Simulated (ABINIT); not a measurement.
# Bands of AlN along high-symmetry lines

AlN, cubic, space group F4̄3m (No. 216); a = 4.368 Å. The plot shows bands calculated in ABINIT with the PBE functional (a plane-wave cutoff of 980 eV). Dots are the computed points. Zero is the top of the valence band.

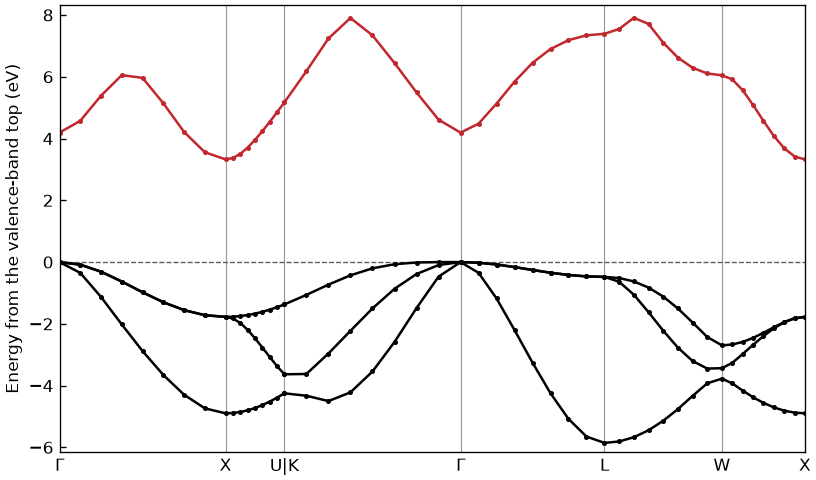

## Exercises

1. Where on the path is the highest filled state?
2. Where does the lowest empty state lie?
3. Is the gap on this path direct, and how large is it?

## Answers

1. At Γ.
2. At X.
3. Indirect, 3.32 eV; the smallest vertical gap is 4.19 eV.

Gaps from PBE tend to fall short of measured ones, often by a third or more. AlN normally takes another structure (P6₃mc).

Measured cost of this study's runs, whether or not they are used above (ABINIT, PBE, AlN, 2 atoms, cutoff 36 Ha), all on 8 MPI ranks of Arm Neoverse V2, shared host:

| run | k-mesh | wall time |
| --- | --- | --- |
| SCF | 8×8×8 | 2.7 s |
| bands | – | 2.5 s |

Each time is that of one step. Some steps read the files of earlier runs, which need not all be listed here.
